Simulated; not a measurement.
Geometry relaxation of CoO2 (charge −1)

- system: CoO2, charge −1, multiplicity 3
- method: UKS r2SCAN-D4/def2-TZVPD

The geometry: r2SCAN-D4/def2-TZVPD start. Figures and captions count atoms from 1; the log counts them from 0 in places.

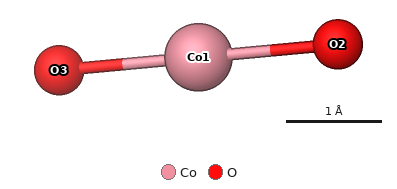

*The starting structure (ball-and-stick view, seen at a tilt; atoms are numbered from 1 in the order of the input). Sticks mark near contacts.*

### Key numbers

| quantity | value |
| --- | --- |
| outcome | converged |
| total energy | −41721.2602 eV |
| mean-field energy | −41721.2493 eV |
| dispersion energy | −0.0109 eV |
| ⟨S²⟩ | 2.170 |
| HOMO (either spin) | 0.06 eV |
| LUMO (either spin) | 0.60 eV |
| largest force (length of the vector) at the end | 0.004 eV/Å |
| hardware | 4 threads of Arm Neoverse N1, 23 GiB of memory available, shared host |
| wall time | 15 s (CPU time 54 s) |
| peak memory | 0.29 GiB |

The highest filled orbital lies above zero: either the extra electron isn't bound at this level, or the self-interaction error of the functional lifts the level.

### The input
```yaml
crystal:
  periodic: [false, false, false]
  atoms:
    - {symbol: Co, position_ang: [-0.000013, 0.000000, -0.000000]}
    - {symbol: O, position_ang: [0.464915, 1.126696, -1.038386]}
    - {symbol: O, position_ang: [-0.464913, -1.126696, 1.038386]}
basis:
  gaussian: {orbitals: def2-TZVPD}
total_charge: -1
magnetization: {spin_polarized: true, initial_magnetization: 2}
hamiltonian: {xc: r2scan, dispersion: d4}
scf: {lower_state_search: "off"}
output: {orbitals: {seedname: orbitals}}
relax: {f_tol: 0.02, max_steps: 100}
```

Launch command:
```bash
dft run in.yaml --threads 4 --pin off --events-out ev --progress --plain --max-ram 3916MiB
```

### The program's output
```
Functional definition: r2SCAN
  name "r2SCAN"
  cite "Furness, Kaplan, Ning, Perdew & Sun, J. Phys. Chem. Lett. 11, 8208 (2020) doi:10.1021/acs.jpclett.0c02405"
  cite "Furness, Kaplan, Ning, Perdew & Sun, J. Phys. Chem. Lett. 11, 9248 (2020) doi:10.1021/acs.jpclett.0c03077"
  parent r2scan
  parameter k0 = 0.174
  parameter k1 = 0.065
  parameter a1 = 4.9479
  exchange = r2scan_x(k0 = k0, k1 = k1, a1 = a1)
  correlation = r2scan_c
these checks for a lower state are left out or cut short: stability, starts, cluster_reference, orbital_swaps, neighbouring_geometries, increment
831 factors; their error is unknown
mean field evaluation 1: about -41675.1841 eV, gradient 1.3e2 eV
mean field evaluation 2: about -41228.7253 eV, gradient 4.5e2 eV
mean field evaluation 4: about -41671.2907 eV, gradient 1.4e2 eV
mean field evaluation 8: about -41721.1360 eV, gradient 1.1e0 eV
mean field evaluation 16: about -41721.1373 eV, gradient 7.6e-6 eV
mean field -41721.13729641 eV, -1533.2235160406 hartree, gradient 7.5e-6 eV, S^2 2.099690; 0 other end points of the search recorded, 0 dependent functions left out
the calculation of the forces begins
reference -41721.13731966 eV, -1533.2235168949 hartree; 23, 21 occupied and 105, 107 virtual orbitals, 831 factors
relax step   1: F+E_penalty+E_count = -41721.14842043 eV  Δ(F+E_penalty+E_count) = +0.000e0 eV  max|allowed force component| = 1.510e0 eV/Å  Δτ_max = 0.0000 Å  (58 SCF iters, accepted)
these checks for a lower state are left out or cut short: stability, starts, cluster_reference, orbital_swaps, neighbouring_geometries, increment
831 factors; their error is unknown
mean field -41721.21744944 eV, -1533.2264616101 hartree, gradient 2.7e-6 eV, S^2 2.128018; 0 other end points of the search recorded, 0 dependent functions left out
the calculation of the forces begins
reference -41721.21747282 eV, -1533.2264624691 hartree; 23, 21 occupied and 105, 107 virtual orbitals, 831 factors
relax step   2: F+E_penalty+E_count = -41721.22847175 eV  Δ(F+E_penalty+E_count) = -8.005e-2 eV  max|allowed force component| = 7.620e-1 eV/Å  Δτ_max = 0.0250 Å  (35 SCF iters, accepted)
these checks for a lower state are left out or cut short: stability, starts, cluster_reference, orbital_swaps, neighbouring_geometries, increment
831 factors; their error is unknown
mean field evaluation 32: about -41721.2488 eV, gradient 3.1e-3 eV
mean field -41721.24878404 eV, -1533.2276131352 hartree, gradient 1.8e-6 eV, S^2 2.163979; 0 other end points of the search recorded, 0 dependent functions left out
the calculation of the forces begins
reference -41721.24880754 eV, -1533.2276139989 hartree; 23, 21 occupied and 105, 107 virtual orbitals, 831 factors
relax step   3: F+E_penalty+E_count = -41721.25970080 eV  Δ(F+E_penalty+E_count) = -3.123e-2 eV  max|allowed force component| = 8.401e-2 eV/Å  Δτ_max = 0.0266 Å  (35 SCF iters, accepted)
these checks for a lower state are left out or cut short: stability, starts, cluster_reference, orbital_swaps, neighbouring_geometries, increment
831 factors; their error is unknown
mean field -41721.24923032 eV, -1533.2276295360 hartree, gradient 3.6e-6 eV, S^2 2.169554; 0 other end points of the search recorded, 0 dependent functions left out
the calculation of the forces begins
reference -41721.24925384 eV, -1533.2276304003 hartree; 23, 21 occupied and 105, 107 virtual orbitals, 831 factors
relax step   4: F+E_penalty+E_count = -41721.26013237 eV  Δ(F+E_penalty+E_count) = -4.316e-4 eV  max|allowed force component| = 2.823e-3 eV/Å  Δτ_max = 0.0038 Å  (33 SCF iters, accepted)
```

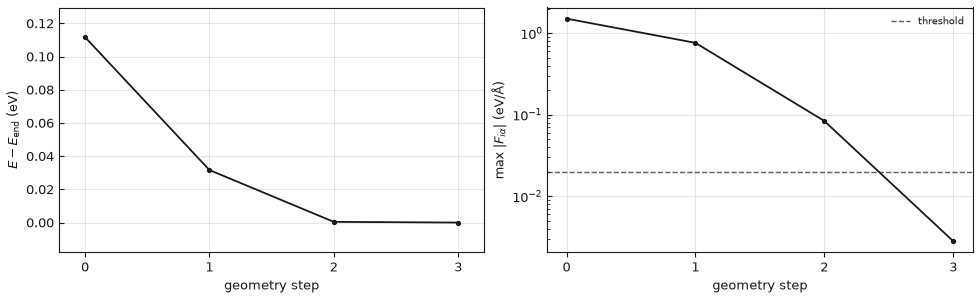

*Progress of the relaxation, step by step (the first geometry is step 0 here and step 1 in the log).*

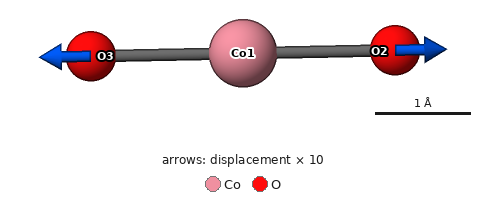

*The starting structure with the displacements as blue arrows, magnified 10 times (ball-and-stick view, seen at a tilt). The two geometries are laid on each other by the best rigid fit.*

The largest moves after the best rigid fit, 0.055 Å, are those of O2 and O3. Co stays in place. Distances before and after: Co1–O2 1.601 → 1.657 Å. After 3 geometry steps the energy has fallen by 0.112 eV. The largest force component goes from 1.5 to 0.0028 eV/Å. (Atoms are counted from 1 in the order of the input.)

```
Total energy: -41721.26015589 eV, -1533.2280310431 hartree
Atom 0 at    -0.000010     0.000003    -0.000003 Å, force     0.000010    -0.000002     0.000002 eV/Å
Atom 1 at     0.480980     1.165632    -1.074270 Å, force    -0.001169    -0.002821     0.002600 eV/Å
Atom 2 at    -0.480981    -1.165635     1.074273 Å, force     0.001159     0.002823    -0.002602 eV/Å
Dipole moment:    -0.000007     0.000002    -0.000001 e Å
Checks for a lower state left out: stability, starts, cluster_reference, orbital_swaps, neighbouring_geometries, increment
```

### Trajectory as extended XYZ (Å, eV, eV/Å), 4 frames, from step=1 to step=4
```
3
Properties=species:S:1:pos:R:3:forces:R:3 step=1 energy=-41721.14842
Co    0.0000    0.0000    0.0000    0.0000   0.0000   0.0000
O     0.4649    1.1267   -1.0384    0.6231   1.5100  -1.3917
O    -0.4649   -1.1267    1.0384   -0.6231  -1.5101   1.3917
3
Properties=species:S:1:pos:R:3:forces:R:3 step=2 energy=-41721.22847
Co    0.0000    0.0000    0.0000    0.0001   0.0002  -0.0002
O     0.4722    1.1443   -1.0546    0.3143   0.7618  -0.7021
O    -0.4722   -1.1443    1.0546   -0.3144  -0.7620   0.7023
3
Properties=species:S:1:pos:R:3:forces:R:3 step=3 energy=-41721.25970
Co    0.0000    0.0000    0.0000    0.0000   0.0000   0.0000
O     0.4799    1.1630   -1.0718    0.0347   0.0840  -0.0774
O    -0.4799   -1.1630    1.0718   -0.0347  -0.0840   0.0774
3
Properties=species:S:1:pos:R:3:forces:R:3 step=4 energy=-41721.26013
Co    0.0000    0.0000    0.0000    0.0000   0.0000   0.0000
O     0.4810    1.1656   -1.0743   -0.0012  -0.0028   0.0026
O    -0.4810   -1.1656    1.0743    0.0012   0.0028  -0.0026
```

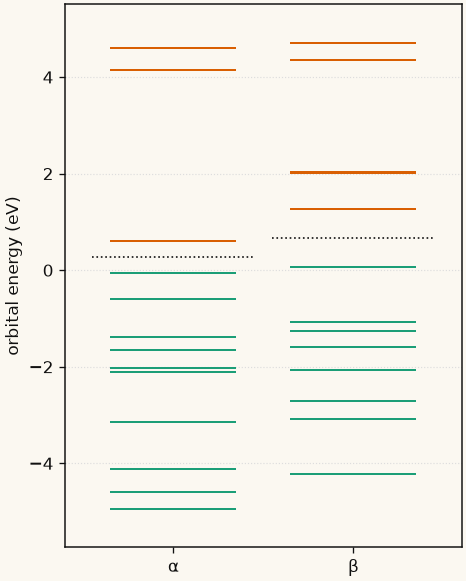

*Orbital energies near the frontier for α and β spins; the dotted line parts filled from empty levels, and levels within 0.02 eV of each other stand side by side.*

α: highest filled −0.06 eV, lowest empty 0.60 eV, 0.66 eV apart; β: highest filled 0.06 eV, lowest empty 1.27 eV, 1.21 eV apart.
